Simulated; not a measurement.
# MoS2 (model structure): what the settings do to the optical spectrum, part 2 of 2

Aim: to see which settings the spectrum of MoS2 (model structure) depends on, and what each costs. The cell was made here by substitution or stacking, whether or not such a phase is known.

DFT, PBE, plane-wave PAW, default files, scalar-relativistic, independent-particle optical response without local fields.

So far. Step 5 (Hybrid HSE06): Against “PBE on a coarse mesh, 8×8×1”: The static polarisability goes from 7.27 to 5.59 Å and the least direct gap goes from 1.98 to 2.13 eV, at 109 times that run's time. Step 6 (Line width, 0.2 eV): The static polarisability hardly moves (7.335 to 7.346 Å), the least direct gap stays at 1.68 eV, the onset stays at 1.68 eV and the strongest peak goes from 2.85 to 2.83 eV, at about the same cost.

In doubt: masses and optical values from hybrid runs of this build are listed as unsure, which bears on optical spectra.

## (7) A changed input

In this try the input is made faulty on purpose, to show what that does.

Input file input.yaml:

```yaml
crystal:
  lattice:
    - [3.1846816008, 2.9e-09, 0.0]
    - [-1.5923408029, 2.7580151678, 0.0]
    - [0.0, 0.0, 18.13]
  atoms:
    - { symbol: Mo, position: [0.0, 0.0, 0.5] }
    - { symbol: S, position: [0.3333333333, 0.6666666667, 0.4138133709] }
    - { symbol: S, position: [0.3333333333, 0.6666666667, 0.5861866291] }
kpoints:
  mp_grid: { grid: [10, 10, 1] }
scf:
  occupations: { method: fixed }
  max_iter: 2
  convergence: { accept_max_iter: true }
hamiltonian:
  xc: pbe
  pseudopotentials: { kind: paw }
output:
  optics:
    e_range: [0, 20]
    de: 0.05
    sigma: 0.1
    nscf_kmesh: { grid: [18, 18, 1] }
    bands: { spectra_wanted_up_to: 20 }
```

The run is started by

```sh
dft run input.yaml --threads 4 --pin off --max-ram 8192MiB --backend cpu --events-out ev --progress --plain --runs-dir out
```

Numbers of over 12 decimals in the logs are rounded to 6 here.

The program printed:

```text
Warning: scf.convergence.dr2_threshold = 1e-7 eV is looser than 1e-11 eV, the default for `output.optics` on PAW and all-electron files, and scf.convergence.accept_max_iter lets an SCF close with it unmet: empty levels that such a close leaves unsettled move lines of the spectra; remove scf.convergence.accept_max_iter, and set scf.convergence.dr2_threshold to the tightest value that every SCF of the run reaches
settings of this run that can trade accuracy for cost: scf.convergence.accept_max_iter: true. Do not mix this run's numbers with those of runs without the same settings; the input reference describes each key
Engine: dft, aarch64-unknown-linux-gnu
Pseudopotentials: kind: paw
Pseudopotential: Mo, paw, valence charge 14, recommended cutoff 420 eV (normal), Mo.paw
Pseudopotential: S, paw, valence charge 6, recommended cutoff 420 eV (normal), S.paw
Functional definition: PBE
  parameter kappa = 0.804
  parameter beta = 0.066725
  exchange = pbe_x(kappa = kappa, mu = beta*pi^2/3)
  correlation = pbe_c(beta = beta)
Crystal: 3 atoms, lattice volume = 159.243 Å³
Basis set: ecut = 420 eV, 3121 PW (Γ)
Bands: 17, of which v1, the nominal top of the filled ones, is band 13 counted from 1 (12 counted from 0)
Symmetry: 12 space group operations
Space group: P-6m2 (ITA 187), of the structure as read, at distance tolerance 5.4e-5 Å
k-points: 14 of 100 (time reversal used)
Non-local potential: Mo, projectors of the file, l = 0: 3, l = 1: 2, l = 2: 2, l = 3: 1
Non-local potential: S, projectors of the file, l = 0: 2, l = 1: 2, l = 2: 2
PAW form: soft (Blöchl's): semilocal exchange-correlation on the pseudo side does not see the compensation charge
PAW one-centre angular grid: Mo, 590 points (default); XC on 64 Gauss nodes
PAW one-centre angular grid: S, 110 points (default); XC on 64 Gauss nodes
Initial density: superposition of atomic densities (neutral atoms: chi_scale 0, normalization atom), corrected by the library's trained network
Initial wavefunctions: pseudopotential atomic-orbital guess
Functional: x = pbe(κ = 0.804, μ = 0.219515), c = pbe(β = 0.066725)
SCF iter   1: F=—  HF=-6762.807725 eV  |F-HF|=—  |Δ(HF+E_count)|=         —  Δρ=3.16e-3  dr2=4.96e-3  ethr=1.77e-3  ⟨swp⟩=8.9  Hψ=3235  notcnv=0
preconditioner: auto → none  [insulator: Δε(μ)=1.785 eV  Ē_g=8.012 eV  n_scr=10 (ndim 8)  ℏωp=12.5 eV  f_vac=0.632  ε∞_Penn≈3.4]
SCF iter   2: F=-6762.810081 eV  HF=-6762.814497 eV  |F-HF|=4.42e-3  |Δ(HF+E_count)|=   6.77e-3  Δρ=2.01e-3  dr2=8.46e-3  ethr=1.91e-5  ⟨swp⟩=5.4  Hψ=1555  notcnv=0
stopped at the declared iteration budget: scf.max_iter = 2 spent with dr2 = 8.5e-3 eV against the standard gate 1.0e-7 eV (scf.convergence.accept_max_iter; the run is reported unconverged — every observable carries the unconverged density's error)
SCF 1 stopped at its iteration budget after 2 iterations (unconverged): F = -6762.810081 eV  dr2 = 8.46e-3
  greatest PAW one-centre occupation: 0.998 electrons in one spin orbital (limit 2), on the Mo atom at site 0 (counted from 0), in its partial waves of l = 0
NSCF: frozen V_eff on 37 k-points
NSCF: frozen V_eff on 1 k-points
[...]
output.optics: what the bands over the 67 summed would add to eps1, eps2 and the energy-loss function is held between a lower and an upper bound (7 Lanczos steps). eps1, eps2 and their loss function (loss_summed_bands) are given on every row as the summed bands alone make them. Along an axis, on a row where the two bounds hold the loss function to about 1 % of the greater of itself and 0.5 % of |1/eps|, its cell (loss_completed) is given, with the completed eps1 and eps2 that it is formed of (a cell that is left empty reads nan in the table and null in the record). The two bounds hold it so along every axis on all 401 rows up to 20.000 eV. [rest of the remark cut]
SCF stopped at the declared iteration budget after 2 iterations (unconverged)
Free energy (F): -6762.810081 eV
Harris-Foulkes:  -6762.814497 eV  (|F-HF|=4.42e-3)
Internal energy: -6762.810081 eV  (E = F + TS)
E sigma→0 (E₀):  -6762.810081 eV
Fermi energy:    -0.487204 eV
--- Per-component energies (eV) ---
  E_band       = -434.217877
  E_kinetic    = 654.483480
  E_local      = -13892.575368  (includes V_loc(G=0)·N_el)
  E_nonlocal   = 198.597790
  E_hartree    = 6578.056619
  E_xc         = -378.069031
  E_vxc        = -404.376196  (∫ρ·V_xc dr)
  E_paw        = -4401.197369  (= ΣΔE_a)
  E_vpaw       = -153.083446  (= ΣTr[D̂ρ^β])
  E_aug_tail   = 0.000042  (compensation charges beyond the density's cutoff)
  E_ewald      = 4477.893756
  E_smearing   = -0.000000  (= −TS)
  E_closure    = 0.000000  (closes the sum)
  Σ components = -6762.810081   (vs F -6762.810081, Δ=0.00e0)
--- Band table (eV; the first three rows and the last of 14) ---
  k-point 0: bands = [... 9 lower, -2.2780, -1.9930, -1.9930, -0.4872, 2.2569, 2.2569, 2.5014, 2.5014]
  k-point 1: bands = [... 9 lower, -2.8839, -2.2211, -1.6227, -0.5666, 2.0929, 2.1340, 2.3419, 2.5074]
  k-point 2: bands = [... 9 lower, -2.7145, -2.5324, -1.6594, -0.9325, 1.7085, 2.0100, 2.1685, 3.0263]
  k-point 13: bands = [... 9 lower, -3.9601, -3.4691, -2.5316, -0.6099, 1.3257, 2.6014, 2.9098, 4.2973]
settings of this run that can trade accuracy for cost: scf.convergence.accept_max_iter: true. Do not mix this run's numbers with those of runs without the same settings; the input reference describes each key
```

Elapsed: 30 s, on 4 threads of Arm Neoverse V1, shared host; peak memory 1 GiB.

No converged result was reached; the numbers in the log don't describe the system.

The fault put into the input: a ground state stopped after two or three iterations (scf.convergence = {"accept_max_iter": true}).

The cure is to go back to the base run's input.

## (8) Spin-orbit coupling

Spin-orbit coupling splits p, d and f bands, most on heavy atoms, and doubles the states to solve for.

This step: DFT, PBE, plane-wave PAW, default files, with spin-orbit coupling, independent-particle optical response without local fields.

Changes to input.yaml since step 7:

```diff
@@ -13,7 +13,8 @@
   occupations: { method: fixed }
-  max_iter: 2
-  convergence: { accept_max_iter: true }
 hamiltonian:
   xc: pbe
-  pseudopotentials: { kind: paw }
+  pseudopotentials: { kind: paw_fr }
+magnetization:
+  noncollinear: true
+  spin_orbit: true
 output:
```

The program printed:

```text
[...]
Crystal: 3 atoms, lattice volume = 159.243 Å³
Basis set: ecut = 420 eV, 3121 PW (Γ)
Bands: 34, of which v1, the nominal top of the filled ones, is band 26 counted from 1 (25 counted from 0)
[...]
k-points: 14 of 100 (time reversal used)
[...]
SCF 1 converged in 11 iterations: F = -6763.994701 eV  dr2 = 7.42e-12
[...]
SCF converged after 11 iterations
Magnetization: |M| = 0.0000 μB,  M = (+0.0000, +0.0000, +0.0000) μB
[...]
Free energy (F): -6763.994701 eV
[...]
Fermi energy:    -0.491311 eV
[...]
(head of the table of spectra)
# eps_inf(xx yy zz) = 6.089340 6.089340 3.510285
# eps_inf_bands = all
# eps_inf_summed_bands(xx yy zz) = 6.076767 6.076767 3.498897
# eps_inf_completed(xx yy zz) = 6.089340 6.089340 3.510285
# k_sum = mesh_cells
# eps2_relative_error = 0.0007
# eps_inf_relative_error = 0.0038
# f_sum_n_eff(xx yy zz) = 20.514120 20.514120 20.674836 of n_electrons = 26.000000
# f_sum_n_eff_momentum_only(xx yy zz) = 22.042863 22.042863 22.111312
# n_bands = 132
# n_bands_set_by = photon_energy
# valid_up_to_ev = 26.719823
# evaluated_top_ev = 90.050000
# all_electron_strengths = true
# band_completion = completed
# lanczos_steps = 7
# wanted_up_to_ev = 20.000000
# change_inside_cells = 0.0011 (estimated)
```

Elapsed: 3.5 min, on 4 threads; peak memory 2.1 GiB.

This step gave:

- static polarisability along x: 7.343 Å
- onset (0.5 % absorbance, or the direct gap if higher): 1.596 eV
- strongest absorbance peak: 2.868 eV
- peak absorbance: 27.41 %
- least direct gap on the mesh: 1.596 eV
- bands summed: 132
- spectra valid up to: 26.72 eV
- program's estimate of the k-sum error in Im epsilon: 0.07 %
- electrons in the f-sum: 20.51

The absorbance of the free sheet has structure finer than the step of the table below, so its rows give means over 1 eV, whole bins alone (the curve runs from 0 to 20 eV). Peaks (eV: height): base run 2.9: 29.4, 4.3: 18.8, 6.2: 16.3, 7.7: 9.86, 10.8: 18.6, 12.2: 14.5; spin-orbit coupling 2.9: 27.3, 4.3: 18.6, 6.2: 16.2, 7.4: 9.61, 10.8: 18.2, 12.2: 14.4.

The runs together. The absorbance of the free sheet by photon energy; means over each step:

```csv
photon energy (eV),base run (%),spin-orbit coupling (%)
1,8.7e-4,0.00721
2,4.25,4.30
3,18.2,18.3
4,16.1,16.0
5,14.6,14.6
6,14.0,14.0
7,8.87,8.89
8,5.70,5.74
9,7.54,7.55
10,12.4,12.4
11,15.7,15.7
12,12.2,12.2
13,10.2,10.2
14,8.88,8.88
15,7.38,7.39
16,5.63,5.63
17,3.84,3.84
18,3.21,3.21
19,2.00,2.00
```

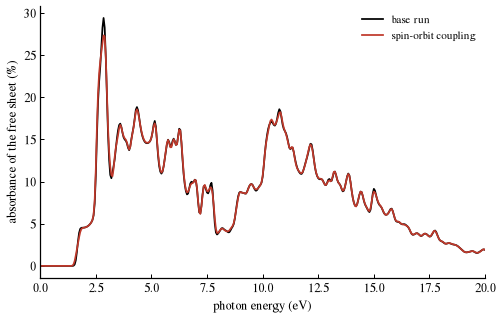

Absorbance of the free sheet against photon energy.

The static polarisability hardly moves (7.335 to 7.343 Å), the least direct gap goes from 1.68 to 1.60 eV, the onset goes from 1.68 to 1.60 eV and the strongest peak goes from 2.85 to 2.87 eV, at 6.8 times the base run's time.

## (9) Cost and result

Missteps, static runs and runs along another axis are left out of this table.

Times are for 4 threads of Arm Neoverse V1, shared host. Results by setting:

```csv
no.,run,static polarisability along x (Å),least direct gap on the mesh (eV),time,memory (GiB)
1,spectrum,7.335,1.675,31 s,1.0
2,"PBE on a coarse mesh, 8×8×1 (k not converged)",7.266,1.982,2.8 s,0.39
3,hybrid HSE06 (k not converged),5.589,2.134,5.2 min,1.6
4,"line width, 0.2 eV",7.346,1.675,27 s,0.93
5,spin-orbit coupling,7.343,1.596,3.5 min,2.1
```

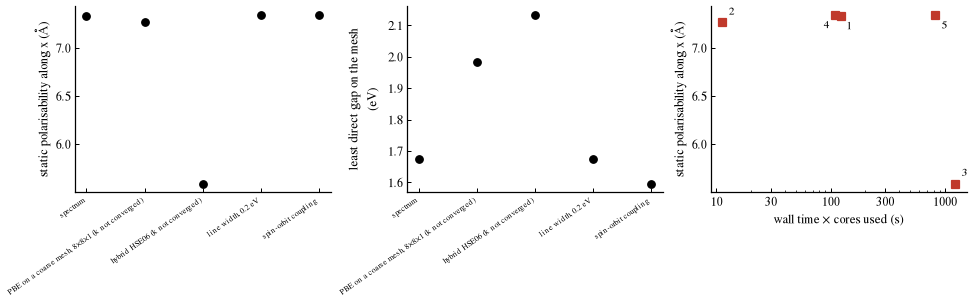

The series as plots; the last panel sets the first result against cost, with the runs numbered as in the table.

## (10) Outcome

```yaml
static_polarisability_along_x: 7.33 Å
onset_0p5_absorbance_or_the_direct_gap_if_higher: 1.68 eV
strongest_absorbance_peak: 2.85 eV
peak_absorbance: 29.4 %
```

**Reading.** The static polarisability, missteps apart, moves most in “hybrid HSE06, against PBE on a coarse mesh, 8×8×1” (-23 %). It changes by under 1 % in “PBE on a coarse mesh, 8×8×1”, “line width, 0.2 eV” and “spin-orbit coupling”. Lines 0.1 eV wide carry a tail of absorption under the direct gap, past the threshold already at 1.58 eV. Across the runs of step 9 the static polarisability along x runs from 5.59 Å (hybrid HSE06 (k not converged)) to 7.35 Å (line width, 0.2 eV), while the wall time spans a factor of 109. Excitons and phonon-assisted transitions are missing, and so are local fields; PBE gaps are as a rule too small, which pulls the onset down and the polarisability up. In the base run ε includes the program's bounded estimate of what the bands above those summed add. In the base run the cell is 18.1 Å high, and the in-plane polarisability is (ε − 1) times that height over 4π; a run in another cell uses its own height.

[Logs are printed without paths, hosts, clocks, repeated set-up lines and the standing remarks that a program may print on its own settings, such as how far it seeks lower states.]

[Hosts, paths, dates, database ids (printed as entryN), source tags and the programs' standing remarks are cut or masked in the printed files.]
